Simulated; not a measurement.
# AlNi: parallel and opposed starts

Wanted: the moments of AlNi and the energy of each order that was tried.

Calculated with an electronic-structure code; LDA; plane-wave spin-polarised DFT, collinear, default PAW files, self-consistent single point.

The database entry behind the starting cell differs from later determinations by our own check (about 0.2 % short), so it need not match the best structure at ambient conditions.

**1. The structure**

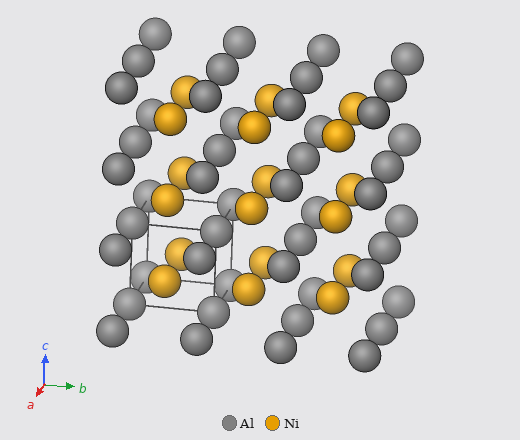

The starting structure, seen slightly off an axis (aluminium grey, nickel orange). 2×3×3 cells are drawn. Some periodic images of atoms are drawn too.

**2. Start 1: ferro +**

The first start has every moment pointing the same way.

Contents of input.yaml:

```yaml
crystal:
  lattice:
    - [2.881, 0.0, 0.0]
    - [0.0, 2.881, 0.0]
    - [0.0, 0.0, 2.881]
  atoms:
    - { symbol: Al, position: [0.0, 0.0, 0.0] }
    - { symbol: Ni, position: [0.5, 0.5, 0.5], spin: 1.0 }
magnetization:
  spin_polarized: true
kpoints:
  mp_grid: { grid: [16, 16, 16] }
hamiltonian:
  xc: lda
scf:
  occupations: { method: fermi_dirac, width: 0.15 }
checkpoint:
  write: ground.run
  compress: false
  write_wavefunctions: false
  write_every: 100000
```

Command:

```bash
$ dft run input.yaml --threads 2 --pin off --max-ram 5120MiB --backend cpu --events-out ev --progress --plain --runs-dir out
```

Numbers of over 12 decimals in the logs are rounded to 6 here.

The log of the run:

```text
Engine: dft, aarch64-unknown-linux-gnu
Pseudopotentials: kind: paw
Pseudopotential: Al, paw, valence charge 3, recommended cutoff 420 eV (normal), Al.paw
Pseudopotential: Ni, paw, valence charge 18, recommended cutoff 420 eV (normal), Ni.paw
Functional definition: SPW92
  exchange = slater_x
  correlation = pw_c
Crystal: 2 atoms, lattice volume = 23.913 Å³
Basis set: ecut = 420 eV, 461 PW (Γ)
Bands: 15, of which v1, the nominal top of the filled ones, is band 11 counted from 1 (10 counted from 0)
Symmetry: 48 space group operations
Space group: Pm-3m (ITA 221), of the structure as read, at distance tolerance 2.9e-5 Å
Magnetic group: BNS 221.92 (UNI 1594), of the structure as read, at distance tolerance 2.9e-5 Å
k-points: 165 of 4096
Non-local potential: Al, projectors of the file, l = 0: 2, l = 1: 2, l = 2: 1
Non-local potential: Ni, projectors of the file, l = 0: 3, l = 1: 2, l = 2: 3, l = 3: 1
PAW form: soft (Blöchl's): semilocal exchange-correlation on the pseudo side does not see the compensation charge
PAW frozen core: Al, regenerated for the run's functional, and the local potential with it (the file was generated under x = pbe(κ = 0.804, μ = 0.219515), c = pbe(β = 0.066725))
PAW frozen core: Ni, regenerated for the run's functional, and the local potential with it (the file was generated under x = pbe(κ = 0.804, μ = 0.219515), c = pbe(β = 0.066725))
PAW one-centre angular grid: Al, 110 points (default); XC on 64 Gauss nodes
PAW one-centre angular grid: Ni, 590 points (default); XC on 64 Gauss nodes
Initial density: superposition of atomic densities (chi_scale 0.1, normalization cell)
Starting moments: Σ|m| = 1 μB on 1 of 2 sites
Initial wavefunctions: pseudopotential atomic-orbital guess
Functional: x = slater, c = lda
SCF iter   1: F=—  HF=-6286.442616 eV  |F-HF|=—  |Δ(HF+E_count)|=         —  Δρ=1.09e-1 (↑1.09e-1 ↓4.93e-2)  dr2=7.34e-1  dr2_m=1.29e0  M=0.164 μB ∫|m|=0.198 μB  β_m=0.30  ethr=3.10e-3  ⟨swp⟩=4.1  Hψ=22128  notcnv=0
Mixer restart at iter 1: flushing history
preconditioner: auto → none  [metal: Δε(μ)=0.010 eV  Ē_g=9.159 eV  σ=0.150 eV  W_gap=0.02  n_scr=6 (ndim 8)  ℏωp=27.4 eV  f_vac=0.000  D(μ)=1.28/eV (n_scr^D=18)  sad-step TF]
SCF iter   2: F=—  HF=-6286.242853 eV  |F-HF|=—  |Δ(HF+E_count)|=   2.00e-1  Δρ=8.35e-2 (↑4.51e-2 ↓8.35e-2)  dr2=4.69e-1  dr2_m=8.74e-1  M=0.084 μB ∫|m|=0.107 μB  β_m=0.48  ethr=3.10e-3  ⟨swp⟩=2.6  Hψ=10581  notcnv=0  defer=2
SCF iter   3: F=—  HF=-6287.203217 eV  |F-HF|=—  |Δ(HF+E_count)|=   9.60e-1  Δρ=4.80e-2 (↑4.80e-2 ↓3.01e-2)  dr2=6.64e-2  dr2_m=3.27e-1  M=0.051 μB ∫|m|=0.069 μB  β_m=0.68  ethr=2.23e-3  ⟨swp⟩=3.0  Hψ=9718  notcnv=0  defer=2
SCF iter   4: F=—  HF=-6287.667649 eV  |F-HF|=—  |Δ(HF+E_count)|=   4.64e-1  Δρ=1.19e-2 (↑1.19e-2 ↓6.25e-3)  dr2=5.00e-2  dr2_m=2.15e-3  M=-0.003 μB ∫|m|=0.003 μB  β_m=0.77  ethr=3.16e-4  ⟨swp⟩=2.3  Hψ=10451  notcnv=0  defer=8
SCF iter   5: F=—  HF=-6287.660505 eV  |F-HF|=—  |Δ(HF+E_count)|=   7.14e-3  Δρ=6.31e-3 (↑2.95e-3 ↓6.31e-3)  dr2=1.39e-2  dr2_m=6.45e-4  M=0.002 μB ∫|m|=0.004 μB  β_m=0.80  ethr=2.38e-4  ⟨swp⟩=1.0  Hψ=4951  notcnv=0  defer=8
SCF iter   6: F=—  HF=-6287.661382 eV  |F-HF|=—  |Δ(HF+E_count)|=   8.77e-4  Δρ=1.06e-3 (↑7.02e-4 ↓1.06e-3)  dr2=3.14e-5  dr2_m=1.70e-4  M=0.001 μB ∫|m|=0.002 μB  β_m=0.90  ethr=6.63e-5  ⟨swp⟩=2.1  Hψ=6312  notcnv=0  defer=8
SCF iter   7: F=—  HF=-6287.661434 eV  |F-HF|=—  |Δ(HF+E_count)|=   5.16e-5  Δρ=3.60e-4 (↑4.77e-5 ↓3.60e-4)  dr2=2.70e-5  dr2_m=5.80e-6  M=0.000 μB ∫|m|=0.000 μB  β_m=0.95  ethr=1.50e-7  ⟨swp⟩=2.1  Hψ=7325  notcnv=0  defer=8
SCF iter   8: F=—  HF=-6287.661440 eV  |F-HF|=—  |Δ(HF+E_count)|=   5.53e-6  Δρ=8.54e-6 (↑8.54e-6 ↓3.40e-6)  dr2=4.62e-9  dr2_m=7.38e-9  M=-0.000 μB ∫|m|=0.000 μB  β_m=0.96  ethr=1.29e-7  ⟨swp⟩=2.1  Hψ=6558  notcnv=0  defer=8
SCF iter   9: F=—  HF=-6287.661440 eV  |F-HF|=—  |Δ(HF+E_count)|=   1.71e-8  Δρ=2.71e-6 (↑2.71e-6 ↓2.21e-6)  dr2=5.24e-9  dr2_m=1.95e-11  M=-0.000 μB ∫|m|=0.000 μB  β_m=0.86  ethr=2.20e-11  ⟨swp⟩=2.1  Hψ=8585  notcnv=0  defer=8
SCF iter  10: F=-6287.661440 eV  HF=-6287.661440 eV  |F-HF|=8.95e-10  |Δ(HF+E_count)|=   1.54e-9  Δρ=1.26e-6 (↑1.26e-6 ↓1.04e-6)  dr2=9.76e-10  dr2_m=4.48e-12  M=-0.000 μB ∫|m|=0.000 μB  ethr=2.20e-11  ⟨swp⟩=1.0  Hψ=12901  notcnv=0
SCF 1 converged in 10 iterations: F = -6287.661440 eV  dr2 = 9.76e-10
  greatest PAW one-centre occupation: 1.002 electrons in one spin orbital (limit 2), on the Ni atom at site 1 (counted from 0), in its partial waves of l = 1
WARN: the starting moments were not kept: the SCF closed with an absolute magnetisation of 1.8e-6 μB, where they sum to 1 μB in size (1 site). That is at most 0.1 of that sum. Measured as dr2_m measures the in/out step, that magnetisation stands 2.6e-12 eV from none, at or under the dr2_threshold of 1.0e-7 eV: it is no larger than a step whose dr2_m would equal this threshold. The system may hold no moment; this SCF  [...]
SCF converged after 10 iterations
Magnetization: -0.0000 μB (10.5000 up, 10.5000 down)
Absolute magnetization: 0.0000 μB (∫|ρ↑−ρ↓|, with the PAW one-centre terms)
Spin contamination: 0.0000 ħ² per cell (⟨S²⟩ above its minimum at these occupations)
Per-site moments (μB) at R_I (Å): [(-2.1524586637462834e-7, 1.029195), (5.989104372286231e-7, 1.029195)]
Free energy (F): -6287.661440 eV
Harris-Foulkes:  -6287.661440 eV  (|F-HF|=8.95e-10)
Internal energy: -6287.598792 eV  (E = F + TS)
E sigma→0 (E₀):  -6287.630116 eV
Entropy (-TS):   -0.062647 eV (-31.324 meV/atom)
Fermi energy:    13.669747 eV
--- Per-component energies (eV) ---
  E_band       = -339.583415
  E_kinetic    = 311.887499
  E_local      = -4450.692373  (includes V_loc(G=0)·N_el)
  E_nonlocal   = 651.369641
  E_hartree    = 1912.184488
  E_xc         = -125.649245
  E_vxc        = -141.050366  (∫ρ·V_xc dr)
  E_paw        = -2009.574682  (= ΣΔE_a)
  E_vpaw       = -535.469949  (= ΣTr[D̂ρ^β])
  E_aug_tail   = 0.000417  (compensation charges beyond the density's cutoff)
  E_ewald      = -2577.614375
  E_core_change = 0.489837  (= ΣΔE_core)
  E_smearing   = -0.062647  (= −TS)
  E_closure    = -0.000000  (closes the sum)
  Σ components = -6287.661440   (vs F -6287.661440, Δ=0.00e0)
```

It took 3.2 s on 2 threads of Arm Neoverse V2, shared host; peak memory 0.36 GiB; 6.1 s of CPU time.

The site moment vanishes on all atoms.

The run ends non-magnetic by the rule used here (no moment over 0.15 μB; the largest is 0.000).

**3. Run 2 (antiferro q=(1/2,1/2,1/2) +−)**

Wavevectors q are in fractions of the reciprocal vectors of the first cell as typed.

Opposed moments come next; the k mesh has the same density, so that energies compare.

The cell is doubled to 4 atoms to hold this order.

input.yaml, the sections that differ from step 2:

```yaml
crystal:
  lattice:
    - [5.762, 0.0, 0.0]
    - [2.881, 2.881, 0.0]
    - [2.881, 0.0, 2.881]
  atoms:
    - { symbol: Al, position: [0.0, 0.0, 0.0] }
    - { symbol: Al, position: [0.5, 0.0, 0.0] }
    - { symbol: Ni, position: [0.75, 0.5, 0.5], spin: 1.0 }
    - { symbol: Ni, position: [0.25, 0.5, 0.5], spin: -1.0 }
kpoints:
  mp_grid: { grid: [8, 16, 16] }
# magnetization, hamiltonian, scf, checkpoint: as in step 2
```

The log of the run:

```text
[...]
Crystal: 4 atoms, lattice volume = 47.826 Å³
Basis set: ecut = 420 eV, 941 PW (Γ)
Bands: 27, of which v1, the nominal top of the filled ones, is band 21 counted from 1 (20 counted from 0)
Symmetry: 48 space group operations
[...]
k-points: 85 of 2048
[...]
Starting moments: Σ|m| = 2 μB on 2 of 4 sites
Starting magnetic order: antiferromagnet; a translation exchanges its spin sublattices: spin-degenerate at every k-point
[...]
iter 1 solved again at ethr=2.60e-3 eV; its pass at ethr=3.10e-3 eV (dr2=1.09e0 eV) is discarded
SCF iter   1: F=—  HF=-12572.657736 eV  |F-HF|=—  |Δ(HF+E_count)|=         —  Δρ=9.01e-2 (↑9.01e-2 ↓9.01e-2)  dr2=1.10e0  dr2_m=3.15e0  M=0.000 μB ∫|m|=0.218 μB  β_m=0.30  ethr=2.60e-3  ⟨swp⟩=1.0  Hψ=12346  notcnv=0
[...]
spin=Collinear: Kerker preconditioning applied to the charge; magnetization (m = ρ↑ − ρ↓) channel mixes plain (no charge-response kernel on spin).
SCF iter   2: F=—  HF=-12572.457022 eV  |F-HF|=—  |Δ(HF+E_count)|=   2.01e-1  Δρ=6.67e-2 (↑6.67e-2 ↓6.67e-2)  dr2=8.61e-1  dr2_m=1.75e0  M=0.000 μB ∫|m|=0.151 μB  β_m=0.51  ethr=2.60e-3  ⟨swp⟩=2.0  Hψ=3593  notcnv=0
[...]
SCF iter  11: F=-12575.322881 eV  HF=-12575.322881 eV  |F-HF|=1.38e-10  |Δ(HF+E_count)|=   1.62e-9  Δρ=3.39e-7 (↑3.39e-7 ↓3.39e-7)  dr2=1.75e-10  dr2_m=7.42e-14  M=0.000 μB ∫|m|=0.000 μB  ethr=1.16e-10  ⟨swp⟩=1.6  Hψ=5838  notcnv=0
SCF 1 converged in 11 iterations: F = -12575.322881 eV  dr2 = 1.75e-10
[...]
SCF converged after 11 iterations
Magnetization: 0.0000 μB (21.0000 up, 21.0000 down)
Absolute magnetization: 0.0000 μB (∫|ρ↑−ρ↓|, with the PAW one-centre terms)
[...]
Per-site moments (μB) at R_I (Å): [(1.298313249758142e-18, 1.029195), (-1.298313249758149e-18, 1.029195), (-2.8815150059072672e-8, 1.029195), (2.881515005907266e-8, 1.029195)]
Free energy (F): -12575.322881 eV
[...]
Internal energy: -12575.197587 eV  (E = F + TS)
E sigma→0 (E₀):  -12575.260234 eV
Entropy (-TS):   -0.125294 eV (-31.323 meV/atom)
Fermi energy:    13.669737 eV
[...]
--- Band table (eV; the first three rows and the last of 170) ---
  k-point 0 ↑: bands = [... 17 lower, 12.6402, 12.6402, 15.6386, 15.6386, 15.6386, 17.2275, 18.1441, 18.1441, ... 2 higher]
  k-point 1 ↑: bands = [... 17 lower, 12.5190, 12.6391, 15.3149, 15.3149, 15.5792, 17.0273, 18.3252, 18.5071, ... 2 higher]
  k-point 2 ↑: bands = [... 17 lower, 12.1905, 12.6358, 14.6635, 14.6635, 15.4506, 16.7396, 16.9559, 19.2674, ... 2 higher]
  k-point 84 ↓: bands = [... 17 lower, 11.5051, 11.5051, 11.5051, 15.9272, 15.9272, 15.9272, 15.9272, 17.6817, ... 2 higher]
```

Elapsed: 7.9 s, on 2 threads; peak memory 0.5 GiB.

The site moment vanishes on all atoms.

The run ends non-magnetic by the rule used here (no moment over 0.15 μB; the largest is 0.000).

**4. Outcome**

```
lowest state found        : non-magnetic
starts that kept a moment : 0 of 2
```

In words: None of the 2 starts keeps a moment, so these runs find no magnetism at this level; orders in larger cells may still exist. The runs' energies spread over under 0.001 meV an atom.

To bear in mind: Only free energies at a smearing of 0.15 eV are compared; with states at the Fermi level the differences shift at zero width. Only 1 distinct end states were reached, which is no proof of the ground state: further patterns and wavevectors are not in the ranking. The cell is a database entry; whether it is the phase that this substance takes at low temperature was not checked, so the results belong to this structure alone.

[Logs and program files are shortened in this print: banners, set-up blocks, solver, clock and traceback lines can be left out without a mark of their own.]

[Logs are printed without paths, hosts, clocks, repeated set-up lines and the standing remarks that a program may print on its own settings, such as how far it seeks lower states.]

[Hosts, paths, dates, database ids (printed as entryN), source tags and the programs' standing remarks are cut or masked in the printed files.]

[Where a cell is said to come from a database of computed structures, the database is the Materials Project.]
